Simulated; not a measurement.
# CoSi4Ni(001) (R-3m bulk, slab 8 Å thick): what a tunnelling microscope would see, part 2 of 2

Aim: relax CoSi4Ni(001) (R-3m bulk, slab 8 Å thick), then simulate its STM images at several biases.

DFT PBE, scalar-relativistic, plane waves, PAW.

## (3) Densities by energy window

The windows are in eV from the zero of bias; a denser mesh resolves them.

Input file input.yaml:

```yaml
crystal:
  lattice:
    - [3.77041744, 0.0, 0.0]
    - [-1.88520872, 3.26527729, 0.0]
    - [0.0, 0.0, 25.6280225427]
  atoms:
    - { symbol: Si, position: [0.3333333331, 0.6666666662, 0.3511780897] }
    - { symbol: Co, position: [0.6666666669, 0.3333333331, 0.3797928698] }
    - { symbol: Si, position: [0.0, 0.0, 0.4084076598] }
    - { symbol: Si, position: [0.6666666669, 0.3333333331, 0.4685995899] }
    - { symbol: Ni, position: [0.0, 0.0, 0.5023620898] }
    - { symbol: Si, position: [0.3333333331, 0.6666666662, 0.5368076118] }
    - { symbol: Si, position: [0.0, 0.0, 0.5952271971] }
    - { symbol: Co, position: [0.3333333331, 0.6666666662, 0.6257706477] }
    - { symbol: Si, position: [0.6666666669, 0.3333333331, 0.6543032091] }
basis:
  ecutwfc: 420.0
  fft_grid_basis: typed
kpoints:
  mp_grid: { grid: [15, 15, 1] }
hamiltonian:
  xc: pbe
scf:
  occupations: { method: gaussian, width: 0.1 }
output:
  forces: true
  eigenvalues: true
  band_densities:
    - { e_range: [-2.0, -1.0] }
    - { e_range: [-1.0, -0.5] }
    - { e_range: [-0.5, -0.25] }
    - { e_range: [-0.25, 0.0] }
    - { e_range: [0.0, 0.25] }
    - { e_range: [0.25, 0.5] }
    - { e_range: [0.5, 1.0] }
    - { e_range: [1.0, 1.5] }
  band_residual_tolerance: 1.0e-05
  write_potential: true
  elf: true
  write_density: true
  volumetric_format: npy
efield:
  axis: 3
  dipole_correction: true
  ramp_width: 0.04
checkpoint:
  read: start.run
  write: ck
  compress: false
  write_wavefunctions: false
  write_every: 100000
```

Command:

```sh
dft run input.yaml --threads 1 --pin off --max-ram 2211MiB --backend cpu --events-out ev --progress --plain --runs-dir out
```

Standard output:

```text
Warning: checkpoint.read: spin treatment differs: saved collinear, current unpolarized; the saved charge density seeds this run and the saved magnetisation is not carried: this deck is unpolarised; the saved density holds an absolute magnetisation of 3.6e-5 μB; saved orbitals and DFT+U occupations are not carried; the saved PAW projector densities are carried summed over spin
Warning: RAYON_NUM_THREADS=1 ignored (pool sized by the plan → 1); use --threads N
Engine: dft, x86_64-unknown-linux-gnu
Pseudopotentials: kind: paw
Pseudopotential: Si, paw, valence charge 4, recommended cutoff 420 eV (normal), Si.paw
Pseudopotential: Co, paw, valence charge 17, recommended cutoff 420 eV (normal), Co.paw
Pseudopotential: Ni, paw, valence charge 18, recommended cutoff 420 eV (normal), Ni.paw
Functional definition: PBE
  parameter kappa = 0.804
  parameter beta = 0.06672455060314922
  exchange = pbe_x(kappa = kappa, mu = beta*pi^2/3)
  correlation = pbe_c(beta = beta)
Crystal: 9 atoms, lattice volume = 315.518 Å³
Basis set: ecut = 420 eV, 6217 PW (Γ), exchange–correlation on 54×54×360 points (8 copies of the dense FFT grid, shifted against one another)
Bands: 47, of which v1, the nominal top of the filled ones, is band 38 counted from 1 (37 counted from 0)
Symmetry: 6 space group operations
Space group: P3m1 (ITA 156), of the structure as read, at distance tolerance 6.8e-5 Å
k-points: 27 of 225 (time reversal used)
Non-local potential: Si, projectors of the file, l = 0: 2, l = 1: 2, l = 2: 2
Non-local potential: Co, projectors of the file, l = 0: 3, l = 1: 2, l = 2: 3, l = 3: 1
Non-local potential: Ni, projectors of the file, l = 0: 3, l = 1: 2, l = 2: 3, l = 3: 1
PAW form: soft (Blöchl's): semilocal exchange-correlation on the pseudo side does not see the compensation charge
PAW one-centre angular grid: Si, 110 points (default); XC on 64 Gauss nodes
PAW one-centre angular grid: Co, 590 points (default); XC on 64 Gauss nodes
PAW one-centre angular grid: Ni, 590 points (default); XC on 64 Gauss nodes
Initial density: read from a saved state, or passed on in memory by an earlier SCF of this step, an earlier step, the calling program or the single point that the run made first
Initial wavefunctions: pseudopotential atomic-orbital guess
Functional: x = pbe(κ = 0.804, μ = 0.2195149727645171), c = pbe(β = 0.06672455060314922)
iter 1 solved again at ethr=7.17e-6 eV; its pass at ethr=3.10e-3 eV (dr2=5.45e-3 eV) is discarded
SCF iter   1: F=—  HF=-19908.792579 eV  |F-HF|=—  |Δ(HF+E_count)|=         —  Δρ=2.69e-4  dr2=9.59e-4  ethr=7.17e-6  p=0.001 e·Å  D=4.79e-4 V/Å  ΔV_dip=-0.01 eV  dr2_dipole=3.13e-4  V_vac-E_F(+/−)=5.09/5.10 eV  ⟨swp⟩=3.1  Hψ=10135  notcnv=0
efield: sawtooth ramp at fractional position 0.9800 (handed on by an earlier solve), width 0.0400; the density the first Hamiltonian is built on has a dipole p = 0.001 e·Å; the dipole correction subtracts the counter field D = 4.79e-4 V/Å, which shifts the + side's vacuum level by -0.01 eV against the − side's; the planar-averaged density in the ramp window peaks in size at 4.7e-6 e/Å³
preconditioner: auto → LDOS  [metal: Δε(μ)=0.056 eV  Ē_g=6.649 eV  σ=0.100 eV  W_gap=0.29  n_scr=58 (ndim 8)  ℏωp=15.1 eV  f_vac=0.564  D(μ)=2.62/eV (n_scr^D=8)  β→1.0]
SCF iter   2: F=—  HF=-19908.792529 eV  |F-HF|=—  |Δ(HF+E_count)|=   5.01e-5  Δρ=2.86e-4  dr2=2.45e-4  ethr=1.26e-6  p=0.000 e·Å  D=1.22e-4 V/Å  ΔV_dip=-0.00 eV  dr2_dipole=2.44e-5  V_vac-E_F(+/−)=5.09/5.09 eV  ⟨swp⟩=2.2  Hψ=1866  notcnv=0
SCF iter   3: F=—  HF=-19908.792544 eV  |F-HF|=—  |Δ(HF+E_count)|=   1.53e-5  Δρ=3.30e-4  dr2=2.30e-4  ethr=3.23e-7  p=0.000 e·Å  D=2.33e-4 V/Å  ΔV_dip=-0.01 eV  dr2_dipole=7.07e-9  V_vac-E_F(+/−)=5.09/5.10 eV  ⟨swp⟩=2.2  Hψ=2098  notcnv=0
SCF iter   4: F=—  HF=-19908.792517 eV  |F-HF|=—  |Δ(HF+E_count)|=   2.64e-5  Δρ=4.78e-5  dr2=4.64e-6  ethr=3.02e-7  p=0.000 e·Å  D=2.19e-4 V/Å  ΔV_dip=-0.01 eV  dr2_dipole=1.58e-8  V_vac-E_F(+/−)=5.09/5.10 eV  ⟨swp⟩=2.1  Hψ=1571  notcnv=0
SCF iter   5: F=—  HF=-19908.792581 eV  |F-HF|=—  |Δ(HF+E_count)|=   6.34e-5  Δρ=1.53e-5  dr2=4.42e-7  ethr=6.11e-9  p=0.000 e·Å  D=2.07e-4 V/Å  ΔV_dip=-0.01 eV  dr2_dipole=3.60e-10  V_vac-E_F(+/−)=5.09/5.10 eV  ⟨swp⟩=2.9  Hψ=2514  notcnv=0
SCF iter   6: F=-19908.792583 eV  HF=-19908.792582 eV  |F-HF|=6.54e-7  |Δ(HF+E_count)|=   1.44e-6  Δρ=3.97e-6  dr2=2.65e-8  ethr=1.32e-10  p=0.000 e·Å  D=2.09e-4 V/Å  ΔV_dip=-0.01 eV  dr2_dipole=1.10e-10  V_vac-E_F(+/−)=5.09/5.10 eV  ⟨swp⟩=26.2  Hψ=12791  notcnv=0
SCF 1 converged in 6 iterations: F = -19908.792583 eV  dr2 = 2.65e-8
NSCF: frozen V_eff on 1 k-points
efield: sawtooth ramp at fractional position 0.9800 (kept from the solve that this one continues, or follows in the run), width 0.0400; the density the first Hamiltonian is built on has a dipole p = 0.000 e·Å; the dipole correction subtracts the counter field D = 2.09e-4 V/Å, which shifts the + side's vacuum level by -0.01 eV against the − side's; the planar-averaged density in the ramp window peaks in size at 4.8e-6 e/Å³
WARN: The output density's exchange-correlation potential varies sharply where the density is thin. Do not read a vacuum level from v_tot or v_xc, or from such a field of the output density. On a cell that repeats whose density bears no net charge and no dipole along the vacuum's axis use v_es (v_loc + v_h of the components); under efield.dipole_correction with no amplitude use v_es + v_field, which holds any external_charges[].barrier, or the levels of the report's work_function block, which leave it out; under a non-zero efield.amplitude the vacuum is tilted and has no level; on a cell that repeats and bears such a dipole with no correction it is tilted too, and efield.dipole_correction with no amplitude gives each side of its ramp a level where efield: is served; in a cell that repeats whose density bears a net charge (total_charge, or a fill off its count) it is curved and has none; of a slab under crystal.periodic whose density bears no net charge use v_es, which has a level on each side, short of where the two are joined; of another it falls or rises all the way out and has none; of a slab beside external_charges read slab_vacuum_level instead, which it has where they leave it neutral. The grid or the basis barely resolves most such structure, and the values can differ between equally converged runs; as a rule a tighter scf.convergence.dr2_threshold does not remove it. Where the density itself ripples (under the LDA too) a higher basis.ecutwfc lessens it. The files hold the spikes' plane waves up to the density's cutoff. Files: v_tot_of_output_density and the like, and their columns of v_z.tsv (output.write_potential); v_xc_of_output_density and the like, and their columns of v_comp_z.tsv (output.write_potential_components). Measured: with its Gaussian average of σ = 0.25 Å subtracted twice, the exchange-correlation potential is over 0.1 eV at 7 of the grid points where the equally averaged density (valence and model cores) is under 1e-3 e/Å³, and 0.163 eV at the most among them, at an averaged density of 2.9e-9 e/Å³. The input density's (outcome.potential() and, of a run that writes arrays, v_tot and v_xc) is over 0.1 eV, so measured, at 5704 points of its own thin density, 0.476 eV at the most. See output.write_potential in the manual, Limitations
SCF converged after 6 iterations
Free energy (F): -19908.792583 eV
Harris-Foulkes:  -19908.792582 eV  (|F-HF|=6.54e-7)
Internal energy: -19908.779584 eV  (E = F + TS)
E sigma→0 (E₀):  -19908.786083 eV
Entropy (-TS):   -0.012999 eV (-1.444 meV/atom)
Fermi energy:    1.473036 eV
Dipole field:    D = 0.000220 V/Å  (p = 0.000384 e·Å, saw-weighted, corrected)
Work function:   Φ+ = 5.0909 eV   Φ− = 5.0966 eV
Levels:          The Fermi level and band energies are counted from a zero that moves with the ramp; work functions are not
--- Per-component energies (eV) ---
  E_band       = -1755.943984
  E_kinetic    = 1455.316126
  E_local      = -88586.417802  (includes V_loc(G=0)·N_el)
  E_nonlocal   = 1684.304418
  E_hartree    = 43008.984587
  E_xc         = -742.690934
  E_vxc        = -812.214651  (∫ρ·V_xc dr)
  E_paw        = -7733.584576  (= ΣΔE_a)
  E_vpaw       = -1514.906700  (= ΣTr[D̂ρ^β])
  E_aug_tail   = 0.000765  (compensation charges beyond the density's cutoff)
  E_efield     = 0.000000  (sawtooth field / dipole correction)
  E_vefield    = -0.001103  (∫n·V_field dr)
  E_ewald      = 31005.307831
  E_smearing   = -0.012999  (= −TS)
  E_closure    = 0.000000  (closes the sum)
  Σ components = -19908.792583   (vs F -19908.792583, Δ=0.00e0)
--- Forces (eV/Å), atoms counted from 1 ---
  atom   1  Si     0.00000000     0.00000000     0.00161140
  atom   2  Co     0.00000000     0.00000000    -0.19500718
  atom   3  Si     0.00000000     0.00000000     0.30187310
  atom   4  Si     0.00000000    -0.00000000    -0.10485348
  atom   5  Ni     0.00000000     0.00000000     0.02586246
  atom   6  Si     0.00000000     0.00000000    -0.04027584
  atom   7  Si     0.00000000    -0.00000000     0.04850982
  atom   8  Co     0.00000000    -0.00000000     0.02080991
  atom   9  Si    -0.00000000    -0.00000000    -0.05853586
  max |Σ_I F_I| component: 5.66e-6 eV/Å
--- Band table (eV; the first three rows and the last of 27) ---
  k-point 0: bands = ["-102.5221", "-93.1174", "-93.1161", "-62.9202", "-62.9202", "-62.9027", "-56.4640", "-56.4640", "-56.4579", "-56.4579", "-56.3706", "-56.3666", "-11.3173", "-10.3789", "-8.7795", "-6.5139", "-4.3355", "-2.7598", "-2.7598", "-2.1800", "-2.1800", "-2.1204", "-2.1204", "-1.6987", "-1.4851", "-1.2617", "-1.2617", "-0.7010", "-0.2781", "-0.2781", "-0.0934", "-0.0934", "1.1922", "1.8115", "1.8115", "2.9142", "2.9142", "3.2556", "3.5633", "4.2458", "4.4744", "4.4744", "4.5211", "4.8660", "4.8660", "5.2883", "5.2883"]
  k-point 1: bands = ["-102.5221", "-93.1174", "-93.1161", "-62.9202", "-62.9202", "-62.9027", "-56.4640", "-56.4640", "-56.4580", "-56.4579", "-56.3706", "-56.3666", "-11.2574", "-10.3199", "-8.7200", "-6.4747", "-4.3242", "-2.8977", "-2.7500", "-2.3138", "-2.2114", "-2.1714", "-2.0828", "-1.5929", "-1.4456", "-1.2921", "-1.2690", "-0.7779", "-0.2941", "-0.2924", "-0.1091", "-0.1074", "1.1668", "1.4753", "1.6726", "2.3775", "2.7638", "3.4910", "3.5137", "4.0091", "4.1862", "4.2695", "4.3143", "4.8255", "5.1818", "5.3315", "5.4689"]
  k-point 2: bands = ["-102.5221", "-93.1174", "-93.1161", "-62.9203", "-62.9202", "-62.9027", "-56.4643", "-56.4640", "-56.4582", "-56.4580", "-56.3706", "-56.3666", "-11.0783", "-10.1436", "-8.5429", "-6.3617", "-4.3146", "-3.2621", "-2.7210", "-2.6548", "-2.3981", "-2.1437", "-1.9804", "-1.4812", "-1.4072", "-1.3316", "-1.2806", "-0.9831", "-0.3444", "-0.3140", "-0.1460", "-0.1420", "0.8457", "1.1122", "1.3630", "1.7517", "2.3800", "2.7744", "3.2554", "3.6270", "3.7996", "3.8869", "4.5047", "5.0401", "5.4306", "5.7911", "5.8318"]
  k-point 26: bands = ["-102.5221", "-93.1174", "-93.1160", "-62.9208", "-62.9208", "-62.9026", "-56.4653", "-56.4653", "-56.4593", "-56.4593", "-56.3704", "-56.3664", "-7.4108", "-7.1967", "-7.1477", "-6.8741", "-6.1629", "-6.1049", "-3.9983", "-3.9533", "-3.8722", "-2.7541", "-2.6899", "-2.4197", "-1.8487", "-1.3836", "-1.3656", "-1.0015", "-0.9905", "-0.7015", "-0.4399", "-0.4174", "-0.2739", "0.0501", "0.1044", "0.2787", "0.8508", "1.3515", "1.3603", "2.3216", "2.3261", "4.0508", "4.2497", "4.3034", "5.7587", "6.9984", "7.0417"]
--- Band densities, each state counted as filled ---
  window                                       electrons  max residual (eV)  cut levels
  e_range: [-2, -1]                            10.008889             3.4e-9           0
  e_range: [-1, -0.5]                           2.897778             3.1e-9           0
  e_range: [-0.5, -0.25]                        2.248889             3.4e-9           0
  e_range: [-0.25, 0]                           1.102222             3.6e-9           0
  e_range: [0, 0.25]                            0.586667             1.5e-6           0
  e_range: [0.25, 0.5]                          0.391111             2.5e-6           0
  e_range: [0.5, 1]                             0.728889             2.6e-6           0
  e_range: [1, 1.5]                             2.204444             3.3e-6           0
```

Run time: 31 s. Hardware: 1 thread of Intel Xeon 6975P-C (Granite Rapids), shared host; peak memory 0.68 GiB.

This gives work function 5.09 eV.

band_densities.tsv:

```
# window	n_electrons	max_residual_ev	n_cut_levels
# fermi_ev = 1.473036
# range_zeros_ev = 1.473036
# range_zeros_ev: from where a range's energies are measured, in spin up and in spin down where the run solves two channels
e_range_-2_-1	10.008889	3.355e-9	0
e_range_-1_-0.5	2.897778	3.139e-9	0
e_range_-0.5_-0.25	2.248889	3.415e-9	0
e_range_-0.25_0	1.102222	3.626e-9	0
e_range_0_0.25	0.586667	1.475e-6	0
e_range_0.25_0.5	0.391111	2.510e-6	0
e_range_0.5_1	0.728889	2.588e-6	0
e_range_1_1.5	2.204444	3.301e-6	0
```

## (4) Tersoff–Hamann images

Simulated STM (Tersoff–Hamann, s-wave tip, no tip–sample forces).

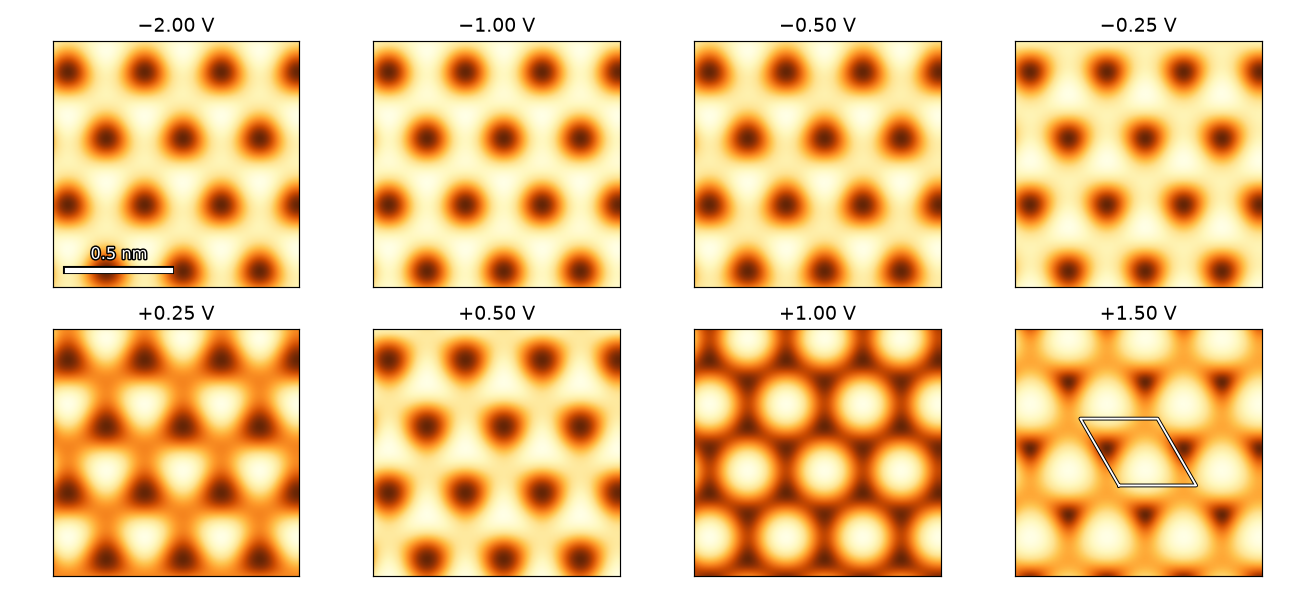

Constant-current images of CoSi4Ni(001) (R-3m bulk, slab 8 Å thick) at 8 sample biases, each on its own colour scale; the last shows the surface cell.

*How do the images change with bias?*

```json
{"bias": "−2.00 V", "set point (e/Å³)": "1.8 × 10⁻⁵", "corrugation": "25 pm", "brightest over": "top Si atoms"}
{"bias": "−1.00 V", "set point (e/Å³)": "1.1 × 10⁻⁵", "corrugation": "23 pm", "brightest over": "top Si atoms and Co atoms about 0.7 Å below slab's top atoms"}
{"bias": "−0.50 V", "set point (e/Å³)": "8.9 × 10⁻⁶", "corrugation": "24 pm", "brightest over": "top Si atoms"}
{"bias": "−0.25 V", "set point (e/Å³)": "2.4 × 10⁻⁶", "corrugation": "32 pm", "brightest over": "Co atoms about 0.7 Å below slab's top atoms"}
{"bias": "+0.25 V", "set point (e/Å³)": "2.6 × 10⁻⁷", "corrugation": "12 pm", "brightest over": "top Si atoms"}
{"bias": "+0.50 V", "set point (e/Å³)": "6.6 × 10⁻⁷", "corrugation": "8 pm", "brightest over": "Co atoms about 0.7 Å below slab's top atoms"}
{"bias": "+1.00 V", "set point (e/Å³)": "2.1 × 10⁻⁶", "corrugation": "53 pm", "brightest over": "top Si atoms"}
{"bias": "+1.50 V", "set point (e/Å³)": "1.6 × 10⁻⁵", "corrugation": "81 pm", "brightest over": "top Si atoms"}
```

The slab has states at the Fermi level, though not all of them need reach the top face. Its work function (top face) is 5.09 eV.

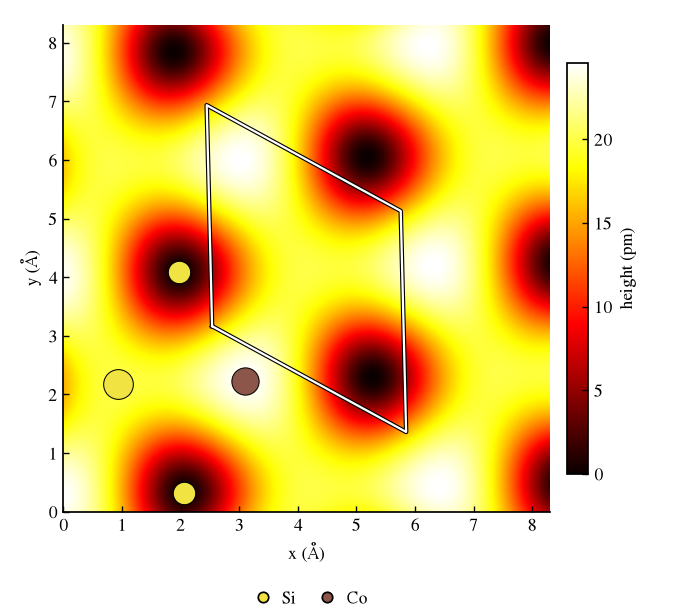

Constant-current image at a set point of 6.4 × 10⁻⁷ e/Å³, bias −0.25 V (filled states); exposed atoms are drawn over one corner and one cell is outlined.

The brightest spots lie over the Co atoms about 0.7 Å below the slab's top atoms, with weaker maxima over the top Si atoms; the darkest points are over the Si atoms about 1.5 Å below the slab's top atoms. The corrugation is 25 pm at a mean tip height of 4.5 Å.

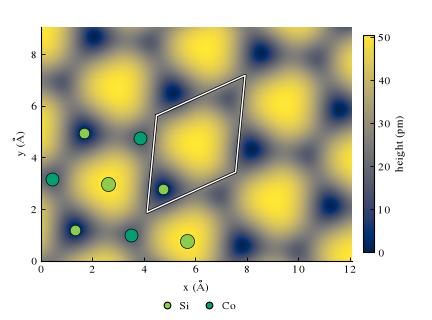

Constant-current image at a set point of 9.5 × 10⁻⁶ e/Å³, bias +0.25 V (empty states); exposed atoms are drawn over one corner and one cell is outlined.

The brightest spots lie over the top Si atoms; the darkest points are over the Si atoms about 1.5 Å below the slab's top atoms. The corrugation is 50 pm at a mean tip height of 2.5 Å.

## (5) Decay, spin and depth

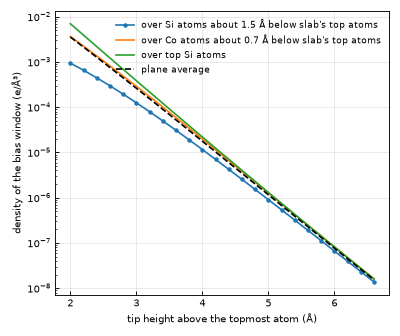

Approach curves over CoSi4Ni(001) (R-3m bulk, slab 8 Å thick) at a sample bias of −2.00 V.

*Estimate the decay constant and the apparent barrier, and compare with the vacuum level.*

Near 4 Å the plane average falls as exp(−2.72 z/Å), a factor of 15 per ångström, which gives an apparent barrier of 7.0 eV (0.952 eV Å² times the slope squared). The vacuum level lies 5.09 eV above zero bias.

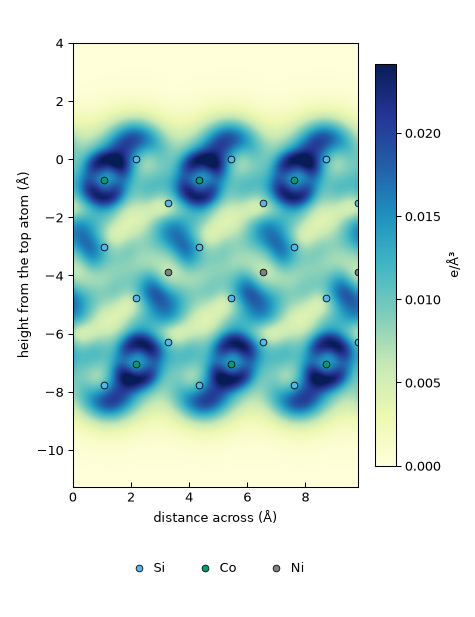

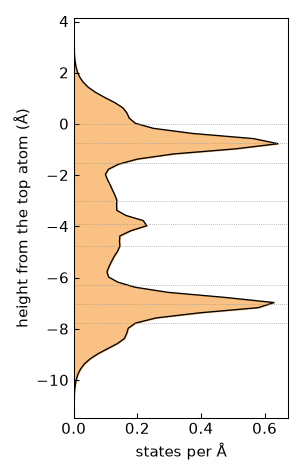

Density of all states between −0.50 and −0.25 eV from the Fermi level in CoSi4Ni(001) (R-3m bulk, slab 8 Å thick): side view, averaged along the second cell vector, and its sum over planes (dotted lines mark the atomic planes).

The density is that of the smooth PAW orbitals, smoothed near the nuclei.

*How is this energy window spread over the atomic planes?*

The window holds 2.2 states per cell. Shares by plane, top to bottom: Si 13 %, Co 20 %, Si 7 %, Si 7 %, Ni 7 %, Si 8 %, Si 9 %, Co 17 %, Si 13 %. The states spread through the slab.

## (6) What came out

This closing draws on all 2 parts.

| quantity | value |
| --- | --- |
| work function, top face | 5.09 eV |
| gap of the slab on its mesh | none (metal) |
| corrugation at −0.25 V, tip 4.5 Å up | 25 pm |
| corrugation at +0.25 V, tip 2.5 Å up | 50 pm |

At −0.25 V the brightest spots lie over the Co atoms about 0.7 Å below the slab's top atoms, with weaker maxima over the top Si atoms; the darkest points are over the Si atoms about 1.5 Å below the slab's top atoms. At +0.25 V the brightest spots lie over the top Si atoms; the darkest points are over the Si atoms about 1.5 Å below the slab's top atoms. The model has an s-wave tip and no tip-sample forces.
